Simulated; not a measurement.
# SiH2O (singlet): one geometry, many settings

What do other methods and options give for SiH2O (singlet) at this geometry, and how long do they take?

The runs use an electronic-structure code, Gaussian basis; the settings change from run to run.

30 further runs of the same task are left out: 6 for a known fault of the program, 8 that didn't finish, 16 set aside as unsound or not needed.

## (1) The system

The geometry is a PBE0/def2-TZVP stationary point (not a proven minimum) of the parent state, kept for this charge and spin.

4 atoms, charge 0, spin multiplicity 1.

Atoms are counted from 1 here; the program's logs count them from 0.

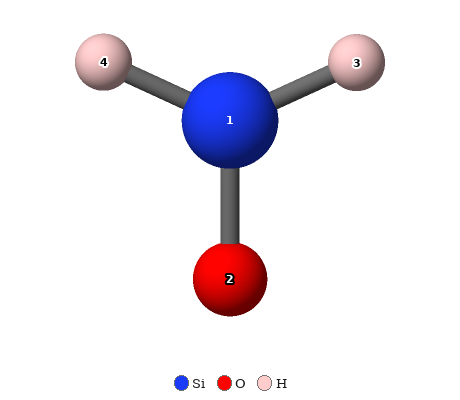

The structure; silicon blue, oxygen red, hydrogen pink; atoms are numbered from 1 in the order of the file.

## (2) HF/def2-mTZVP

File in.yaml:

```yaml
crystal:
  periodic: [false, false, false]
  atoms:
    - {symbol: Si, position_ang: [0.000000, 0.000000, 0.554993]}
    - {symbol: O, position_ang: [0.000000, 0.000000, -1.121434]}
    - {symbol: H, position_ang: [0.000000, 1.331946, 1.168229]}
    - {symbol: H, position_ang: [0.000000, -1.331946, 1.168229]}
basis:
  gaussian: {orbitals: def2-mTZVP}
magnetization: {spin_polarized: true, initial_magnetization: 0}
hamiltonian: {xc: hf}
output: {orbitals: {seedname: orbitals}}
```

On the command line:

```sh
$ dft run in.yaml --threads 1 --pin off --events-out ev --progress --plain --max-ram 2393MiB
```

The log of the run:

```text
Functional definition: HF
  name "HF"
  cite "Fock, Z. Phys. 61, 126 (1930) doi:10.1007/BF01340294"
  parent pbe
  exchange = exact_x
  correlation = 0
465 factors; integrals over basis functions are off by at most 1.1e-3 eV
mean field evaluation 1: about -9924.6714 eV, gradient 3.5e1 eV
mean field evaluation 2: about -9924.6912 eV, gradient 3.5e1 eV
mean field evaluation 4: about -9930.2140 eV, gradient 2.3e0 eV
mean field evaluation 8: about -9930.2666 eV, gradient 1.6e-1 eV
mean field evaluation 16: about -9930.3073 eV, gradient 1.2e0 eV
mean field evaluation 32: about -9930.4472 eV, gradient 3.2e-1 eV
mean field evaluation 64: about -9929.3035 eV, gradient 4.3e-1 eV
mean field evaluation 96: about -9930.2698 eV, gradient 2.1e0 eV
mean field -9930.45740906 eV, -364.9375786772 hartree, gradient 2.5e-5 eV, S^2 0.565226; 3 other end points of the search recorded, 0 dependent functions left out
reference -9930.45740906 eV, -364.9375786772 hartree; 12, 12 occupied and 40, 40 virtual orbitals, 465 factors
Total energy: -9930.45740906 eV, -364.9375786772 hartree
```

It took 0.96 s on 1 thread of Arm Neoverse V1, shared host.

From the report: ⟨S²⟩ of the determinant 0.565 (pure singlet: 0.00). The determinant is far from a pure spin state, so its energy mixes those of several spin states (harmless only where they are near-degenerate, as at dissociation).

## (3) MP2 on UHF/6-31G*

in.yaml: that of step 2 with these lines changed.

```diff
@@ -8,5 +8,4 @@
 basis:
-  gaussian: {orbitals: def2-mTZVP}
+  gaussian: {orbitals: "6-31G*", point_charges: [{charge: -0.50, position_ang: [3.355, 0.003, 0.903]}]}
 magnetization: {spin_polarized: true, initial_magnetization: 0}
-hamiltonian: {xc: hf}
-output: {orbitals: {seedname: orbitals}}
+correlation: {method: mp2, electrons: valence}
```

Same command.

The log of the run (excerpt; [...] marks lines left out):

```text
Functional definition: HF
  name "HF"
  cite "Fock, Z. Phys. 61, 126 (1930) doi:10.1007/BF01340294"
  parent pbe
[...]
356 factors; integrals over basis functions are off by at most 1.4e-3 eV
[...]
mean field -9929.29469509 eV, -364.8948497269 hartree, gradient 1.0e-6 eV, S^2 0.524751; 9 other end points of the search recorded, 0 dependent functions left out
6 core orbitals not correlated: weight in the atoms' cores, before any rotation towards them, 1.000 or more for the frozen orbitals, at most 0.000 for the correlated occupied ones
reference -9929.29469509 eV, -364.8948497269 hartree; 6, 6 occupied and 26, 26 virtual orbitals, 356 factors
second order -6.56808754 eV of doubles, -0.00000000 eV of singles
Total energy: -9935.86278263 eV, -365.1362224920 hartree
```

It took 0.51 s on 1 thread of Arm Neoverse V1, shared host.

From the report: ⟨S²⟩ of the determinant 0.525 (pure singlet: 0.00). The determinant is far from a pure spin state, so its energy mixes those of several spin states (harmless only where they are near-degenerate, as at dissociation).

## (4) BCCD(T) on RHF/6-31++G**

File in.yaml:

```yaml
crystal:
  periodic: [false, false, false]
  atoms:
    - {symbol: Si, position_ang: [0.000000, 0.000000, 0.554993]}
    - {symbol: O, position_ang: [0.000000, 0.000000, -1.121434]}
    - {symbol: H, position_ang: [0.000000, 1.331946, 1.168229]}
    - {symbol: H, position_ang: [0.000000, -1.331946, 1.168229]}
basis:
  gaussian: {orbitals: "6-31++G**"}
magnetization: {spin_polarized: false}
correlation: {method: bccd_t, electrons: valence}
```

Same command.

The log of the run (excerpt; [...] marks lines left out):

```text
Functional definition: HF
  name "HF"
  cite "Fock, Z. Phys. 61, 126 (1930) doi:10.1007/BF01340294"
  parent pbe
[...]
468 factors; integrals over basis functions are off by at most 1.4e-3 eV
[...]
mean field -9929.12180115 eV, -364.8884959916 hartree, gradient 1.1e-6 eV, S^2 0.000000; 0 other end points of the search recorded, 0 dependent functions left out; unrestricted orbitals would lower it
6 core orbitals not correlated: weight in the atoms' cores, before any rotation towards them, 1.000 or more for the frozen orbitals, at most 0.000 for the correlated occupied ones
reference -9929.12180115 eV, -364.8884959916 hartree; 6, 6 occupied and 42, 42 virtual orbitals, 468 factors
second order -8.23550340 eV of doubles, -0.00000000 eV of singles
cycle   1  -7.80957441 eV  change    4.3e-1 eV  update   1.5e-1
[...]
cycle  12  -8.37797110 eV  change    2.4e-6 eV  update   4.4e-6
perturbative correction -0.39094907 eV, -0.0143671134 hartree
Total energy: -9937.89072132 eV, -365.2107478643 hartree
```

Wall time 0.87 s (1 thread of Arm Neoverse V1, shared host).

From the report: correlation -8.7689 eV; largest double amplitude 0.09.

## (5) HF/cc-pVDZ

in.yaml: that of step 4 with these lines changed.

```diff
@@ -8,4 +8,5 @@
 basis:
-  gaussian: {orbitals: "6-31++G**"}
+  gaussian: {orbitals: cc-pVDZ}
 magnetization: {spin_polarized: false}
-correlation: {method: bccd_t, electrons: valence}
+hamiltonian: {xc: hf}
+output: {orbitals: {seedname: orbitals}}
```

Launched as before.

The log of the run:

```text
Functional definition: HF
  name "HF"
  cite "Fock, Z. Phys. 61, 126 (1930) doi:10.1007/BF01340294"
  parent pbe
  exchange = exact_x
  correlation = 0
398 factors; integrals over basis functions are off by at most 1.0e-3 eV
mean field evaluation 1: about -9923.9895 eV, gradient 4.7e1 eV
mean field evaluation 2: about -9923.9919 eV, gradient 4.7e1 eV
mean field evaluation 4: about -9929.3074 eV, gradient 2.9e0 eV
mean field evaluation 8: about -9929.3516 eV, gradient 3.3e-3 eV
mean field -9929.35158919 eV, -364.8969405464 hartree, gradient 1.2e-5 eV, S^2 0.000000; 0 other end points of the search recorded, 0 dependent functions left out
reference -9929.35158919 eV, -364.8969405464 hartree; 12, 12 occupied and 30, 30 virtual orbitals, 398 factors
Total energy: -9929.35158919 eV, -364.8969405464 hartree
```

It took 0.18 s on 1 thread of Arm Neoverse V1, shared host.

## (6) CCSD on RHF/def2-mTZVP

in.yaml: that of step 5 with these lines changed.

```diff
@@ -8,5 +8,4 @@
 basis:
-  gaussian: {orbitals: cc-pVDZ}
+  gaussian: {orbitals: def2-mTZVP}
 magnetization: {spin_polarized: false}
-hamiltonian: {xc: hf}
-output: {orbitals: {seedname: orbitals}}
+correlation: {method: ccsd, electrons: outside_noble_gas}
```

The command is unchanged.

The log of the run (excerpt; [...] marks lines left out):

```text
Functional definition: HF
  name "HF"
  cite "Fock, Z. Phys. 61, 126 (1930) doi:10.1007/BF01340294"
  parent pbe
[...]
465 factors; integrals over basis functions are off by at most 1.1e-3 eV
[...]
mean field -9930.26733530 eV, -364.9305935955 hartree, gradient 1.1e-6 eV, S^2 0.000000; 0 other end points of the search recorded, 0 dependent functions left out; unrestricted orbitals would lower it
6 core orbitals not correlated: weight in the atoms' cores, before any rotation towards them, 1.000 or more for the frozen orbitals, at most 0.000 for the correlated occupied ones
reference -9930.26733530 eV, -364.9305935955 hartree; 6, 6 occupied and 40, 40 virtual orbitals, 465 factors
second order -8.41522503 eV of doubles, -0.00000000 eV of singles
cycle   1  -7.97115611 eV  change    4.4e-1 eV  update   1.4e-1
[...]
cycle  11  -8.53367742 eV  change    1.1e-6 eV  update   5.6e-6
WARN: the results are in doubt because among natural orbitals full CI differs from the method by -0.101 eV
Total energy: -9938.80101273 eV, -365.2442004565 hartree
In doubt: among natural orbitals full CI differs from the method by -0.101 eV
```

Wall time 0.57 s (1 thread of Arm Neoverse V1, shared host).

From the report: correlation -8.5337 eV; T1 0.031; largest double amplitude 0.11. The program marks this result as in doubt; its last lines say why.

## (7) NEVPT4(SD)(2,4)/6-31G

in.yaml: that of step 6 with these lines changed.

```diff
@@ -8,4 +8,4 @@
 basis:
-  gaussian: {orbitals: def2-mTZVP}
-magnetization: {spin_polarized: false}
-correlation: {method: ccsd, electrons: outside_noble_gas}
+  gaussian: {orbitals: 6-31G}
+correlation: {method: fic_nevpt4_sd, electrons: valence, active_space: {window: {electrons: 2, orbitals: 4}}}
+scf: {lower_state_search: off}
```

Same command.

The log of the run (excerpt; [...] marks lines left out):

```text
Functional definition: HF
  name "HF"
  cite "Fock, Z. Phys. 61, 126 (1930) doi:10.1007/BF01340294"
  parent pbe
[...]
279 factors; integrals over basis functions are off by at most 1.9e-4 eV
[...]
mean field -9926.67478103 eV, -364.7985696612 hartree, gradient 1.9e-6 eV, S^2 0.000000; 0 other end points of the search recorded, 0 dependent functions left out
reference -9926.67478103 eV, -364.7985696612 hartree; 12, 12 occupied and 14, 14 virtual orbitals, 279 factors
state -9927.96508618 eV, -364.8459875005 hartree
state -9927.96508618 eV, -364.8459875005 hartree; corrected -9932.65293707 eV, -365.0182628435 hartree
Total energy: -9932.65293707 eV, -365.0182628435 hartree
Checks for a lower state left out: stability, starts, cluster_reference, orbital_swaps, neighbouring_geometries, increment
```

Run time: 0.63 s. Hardware: 1 thread of Arm Neoverse V1, shared host.

From the report: 10 determinants; active occupations 1.81, 0.19, 0.00, 0.00.

## (8) CCSDT(Q) on RHF/STO-3G

File in.yaml:

```yaml
crystal:
  periodic: [false, false, false]
  atoms:
    - {symbol: Si, position_ang: [0.000000, 0.000000, 0.554993]}
    - {symbol: O, position_ang: [0.000000, 0.000000, -1.121434]}
    - {symbol: H, position_ang: [0.000000, 1.331946, 1.168229]}
    - {symbol: H, position_ang: [0.000000, -1.331946, 1.168229]}
basis:
  gaussian: {orbitals: STO-3G, fitting: {mean_field: def2-universal-jkfit}}
magnetization: {spin_polarized: false}
hamiltonian: {pseudopotentials: {relativity: none}}
correlation: {method: ccsdt_q, electrons: valence}
accuracy: high
scf: {lower_state_search: light}
```

Launched as before.

The log of the run (excerpt; [...] marks lines left out):

```text
Functional definition: HF
  name "HF"
  cite "Fock, Z. Phys. 61, 126 (1930) doi:10.1007/BF01340294"
  parent pbe
[...]
241 factors; integrals over basis functions are off by at most 7.5e-3 eV
[...]
mean field -9809.10762820 eV, -360.4780564844 hartree, gradient 3.9e-8 eV, S^2 0.000000; 1 other end points of the search recorded, 0 dependent functions left out; unrestricted orbitals would lower it
unrestricted determinant -9810.53121698 eV, -360.5303724072 hartree, S^2 0.8010
6 core orbitals not correlated: weight in the atoms' cores, before any rotation towards them, 1.000 or more for the frozen orbitals, at most 0.000 for the correlated occupied ones
reference -9809.10762820 eV, -360.4780564844 hartree; 6, 6 occupied and 4, 4 virtual orbitals, 241 factors
second order -3.75305927 eV of doubles, -0.00000000 eV of singles
cycle   1  -3.81167328 eV  change   -4.6e-1 eV  update   1.3e-1
[...]
cycle  30  -4.58863535 eV  change   9.5e-12 eV  update  1.1e-10
perturbative correction -0.00347647 eV, -0.0001277578 hartree
WARN: these amplitudes may be one of several solutions (largest doubles amplitude 0.32, level shift 2.26 eV)
Total energy: -9813.69974002 eV, -360.6468134812 hartree
```

Wall time 0.63 s (1 thread of Arm Neoverse V1, shared host).

From the report: correlation -4.5921 eV; T1 0.025; largest double amplitude 0.32. The report flags that the cluster equations may have other roots.

## (9) BCCD/cc-pVDZ

File in.yaml:

```yaml
crystal:
  periodic: [false, false, false]
  atoms:
    - {symbol: Si, position_ang: [0.000000, 0.000000, 0.554993]}
    - {symbol: O, position_ang: [0.000000, 0.000000, -1.121434]}
    - {symbol: H, position_ang: [0.000000, 1.331946, 1.168229]}
    - {symbol: H, position_ang: [0.000000, -1.331946, 1.168229]}
basis:
  gaussian: {orbitals: cc-pVDZ}
magnetization: {spin_polarized: false}
hamiltonian: {xc: {name: PBE0}}
correlation: {method: bccd, electrons: valence, diis_vectors: 1}
```

The command is unchanged.

The log of the run (excerpt; [...] marks lines left out):

```text
Functional definition: PBE0
  name "PBE0"
  cite "Adamo & Barone, J. Chem. Phys. 110, 6158 (1999) doi:10.1063/1.478522"
  cite "Perdew, Burke & Ernzerhof, Phys. Rev. Lett. 77, 3865 (1996) doi:10.1103/PhysRevLett.77.3865"
  parent pbe
[...]
398 factors; integrals over basis functions are off by at most 1.0e-3 eV
[...]
mean field -9950.18127402 eV, -365.6624173452 hartree, gradient 4.4e-6 eV, S^2 0.000000; 0 other end points of the search recorded, 0 dependent functions left out
6 core orbitals not correlated: weight in the atoms' cores, before any rotation towards them, 1.000 or more for the frozen orbitals, at most 0.000 for the correlated occupied ones
reference -9928.94374103 eV, -364.8819524030 hartree; 6, 6 occupied and 30, 30 virtual orbitals, 398 factors
second order -8.96217294 eV of doubles, -0.30821299 eV of singles
cycle   1  -8.13346116 eV  change     1.1e0 eV  update   1.9e-1
[...]
cycle  22  -8.92505966 eV  change    1.1e-5 eV  update   1.2e-5
Total energy: -9937.86880069 eV, -365.2099422959 hartree
```

It took 1.3 s on 1 thread of Arm Neoverse V1, shared host.

From the report: correlation -8.9251 eV; largest double amplitude 0.13.

## (10) CCSDT on RHF/cc-pVDZ

in.yaml: that of step 9 with these lines changed.

```diff
@@ -10,3 +10,3 @@
 magnetization: {spin_polarized: false}
-hamiltonian: {xc: {name: PBE0}}
-correlation: {method: bccd, electrons: valence, diis_vectors: 1}
+correlation: {method: ccsdt, electrons: outside_noble_gas}
+scf: {lower_state_search: off}
```

Same command.

The log of the run (excerpt; [...] marks lines left out):

```text
Functional definition: HF
  name "HF"
  cite "Fock, Z. Phys. 61, 126 (1930) doi:10.1007/BF01340294"
  parent pbe
[...]
748 factors; integrals over basis functions are off by at most 2.2e-7 eV
[...]
mean field -9929.35166455 eV, -364.8969433160 hartree, gradient 3.6e-6 eV, S^2 0.000000; 0 other end points of the search recorded, 0 dependent functions left out
6 core orbitals not correlated: weight in the atoms' cores, before any rotation towards them, 1.000 or more for the frozen orbitals, at most 0.000 for the correlated occupied ones
reference -9929.35166455 eV, -364.8969433160 hartree; 6, 6 occupied and 30, 30 virtual orbitals, 748 factors
second order -8.31745898 eV of doubles, -0.00000000 eV of singles
cycle   1  -8.04443178 eV  change    2.7e-1 eV  update   1.6e-1
[...]
cycle  18  -8.99408040 eV  change    1.5e-7 eV  update   4.5e-7
Total energy: -9938.34574495 eV, -365.2274696743 hartree
Checks for a lower state left out: stability, starts, cluster_reference, orbital_swaps, neighbouring_geometries, increment
```

It took 2.9 s on 1 thread of Arm Neoverse V1, shared host.

From the report: correlation -8.9941 eV; T1 0.034; largest double amplitude 0.16.

## (11) The runs in one table

 † marks a result that the program doubts.

| level | correlated | functions | energy (eV) | time |
| --- | --- | --- | --- | --- |
| HF/def2-mTZVP |  | 52 | -9930.4574 | 0.96 s |
| MP2 on UHF/6-31G* (beside a point charge) | valence | 38 | -9935.8628 | 0.51 s |
| BCCD(T) on RHF/6-31++G** | valence | 54 | -9937.8907 | 0.87 s |
| HF/cc-pVDZ |  | 42 | -9929.3516 | 0.18 s |
| CCSD on RHF/def2-mTZVP † | outside noble gas | 52 | -9938.8010 | 0.57 s |
| NEVPT4(SD)(2,4)/6-31G | valence | 26 | -9932.6529 | 0.63 s |
| CCSDT(Q) on RHF/STO-3G † | valence | 16 | -9813.6997 | 0.63 s |
| BCCD/cc-pVDZ (on PBE0 orbitals) | valence | 42 | -9937.8688 | 1.3 s |
| CCSDT on RHF/cc-pVDZ | outside noble gas | 42 | -9938.3457 | 2.9 s |

## (12) Results

| quantity | value |
| --- | --- |
| runs | 9 |
| quickest | HF/cc-pVDZ, 0.18 s |
| slowest | CCSDT on RHF/cc-pVDZ, 2.9 s |

In words: Total energies in different bases, with other cores or another treatment of relativity can't be set against each other. CCSDT on RHF/cc-pVDZ took 16 times as long as HF/cc-pVDZ; the jobs differ in more than the method.
